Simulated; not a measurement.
# Which axis? Three views of BaBiO₃

BaBiO₃ (space group R3̄c, No. 167), a = 6.164 Å and c = 14.925 Å. This is the relaxed structure, by PBEsol.

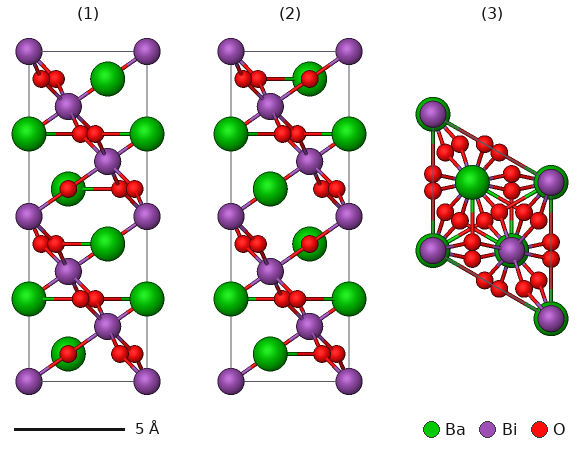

## Read from the plot

1. Which panel looks down c?

## Answers

1. Panel (3). Down c the outline of a hexagonal cell is a rhombus with angles of 60° and 120°, 6.16 Å on a side. The other two show rectangles of 5.34 by 14.93 Å, since a and b make an angle of 120° and so one of them is seen foreshortened.

Atoms that lie behind one another merge in such a view: the 50 balls drawn show at 30 places down a, 30 places down b and 28 places down c.

The run says nothing on whether this crystal structure is the stable one.

Cost of the run (cell relaxation, PBEsol, BaBiO3, 10 atoms, k-mesh 8×8×8, cutoff 420 eV): 68 s of wall time on 4 threads of Arm Neoverse V2, shared host.
